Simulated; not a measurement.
**ThTeO: density, localisation and related maps**

Input

```
crystal:
  lattice:
    - [4.128, 0.0, 0.0]
    - [0.0, 4.128, 0.0]
    - [0.0, 0.0, 7.558]
  atoms:
    - { symbol: Th, position: [0.0, 0.5, 0.82919] }
    - { symbol: Th, position: [0.5, 0.0, 0.17081] }
    - { symbol: Te, position: [0.0, 0.5, 0.3652] }
    - { symbol: Te, position: [0.5, 0.0, 0.6348] }
    - { symbol: O, position: [0.5, 0.5, 0.0] }
    - { symbol: O, position: [0.0, 0.0, 0.0] }
hamiltonian:
  xc: blyp
  pseudopotentials: { kind: paw_fr }
  dispersion: d3bj
magnetization:
  noncollinear: true
  spin_orbit: true
kpoints:
  mp_grid: { grid: [7, 7, 4] }
scf:
  occupations: { method: methfessel_paxton, width: 0.15 }
output:
  forces: true
  stress: true
  eigenvalues: true
  write_density: true
  write_potential: true
  elf: true
  volumetric_format: npy
```

Run with:

```sh
dft run input.yaml --threads 2 --pin off --max-ram 5120MiB --backend cpu --events-out ev --progress --plain --runs-dir out
```

Below, planes, directions and counts refer to the conventional cell (a = 4.13 Å, b = 4.13 Å, c = 7.56 Å, α = 90.00°, β = 90.00°, γ = 90.00°).

Space group P4/nmm.

Theory: Kohn-Sham DFT of a periodic cell, BLYP with D3(BJ), spin-orbit coupling, built-in PAW.

Core electrons are frozen (PAW), and the valence fields are smoothed inside the atomic spheres.

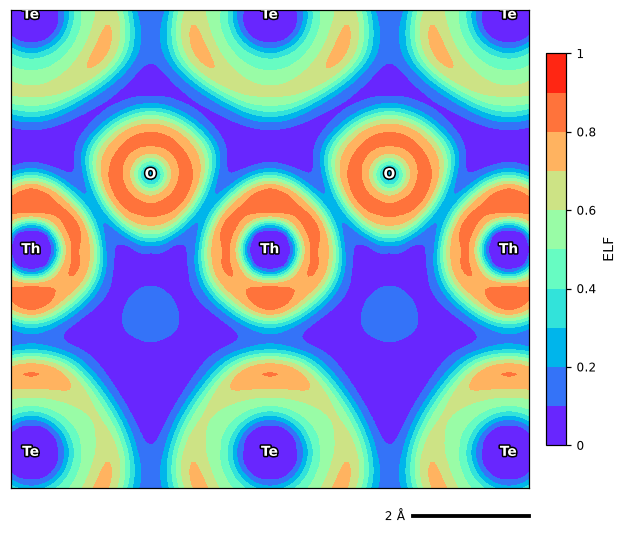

Figure 1. Electron localisation function on the (100) plane of the conventional cell.

Q: What does the map show?

A:
- The plane passes through Th, Te and O nuclei.
- Th–O (2.43 Å): the ELF is about 0.30 at the midpoint (no localised pair shows between them).
- Th–Te (3.51 Å): the ELF peaks at about 0.80 in the valence shell of Te, 1.4 Å from its nucleus, and drops to about 0.20 between the two atoms.
- The features right at Th lie inside the PAW spheres, where the map follows smoothed inner orbitals and isn't to be read closely.

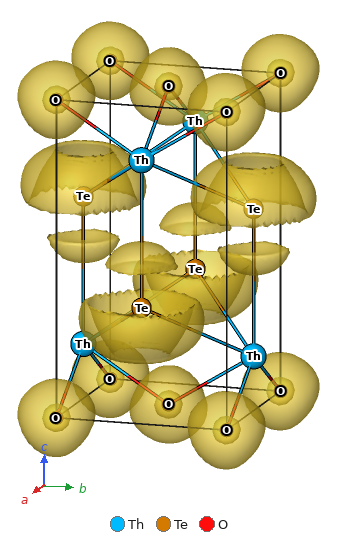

Figure 2. Isosurface of the electron localisation function at 0.65 (yellow), seen slightly off an axis. Core shells and regions of very low density are left out. Sticks mark near contacts.

Q: Identify the bonds, lone pairs and shells in this picture.

A: The ELF exceeds this value in two lobes of the valence shell of Te pointing towards Th (polar bonds), two regions wrapped around O (the valence shell of each) and two regions wrapped around Te (the valence shell of each), counted in one cell of 6 atoms. Any copies at cell faces, edges or corners count once. Along the contacts the grid gives the following. Th–Te (3.27 Å): the ELF peaks at about 0.70 in the valence shell of Te, 1.3 Å from its nucleus, and drops to about 0.30 between the two atoms.

The run behind this (6 atoms in its input) took 58 s on 2 threads of Arm Neoverse V1, with a peak memory of 1.1 GiB. The host was shared, so the time is rough. The program was a development build.
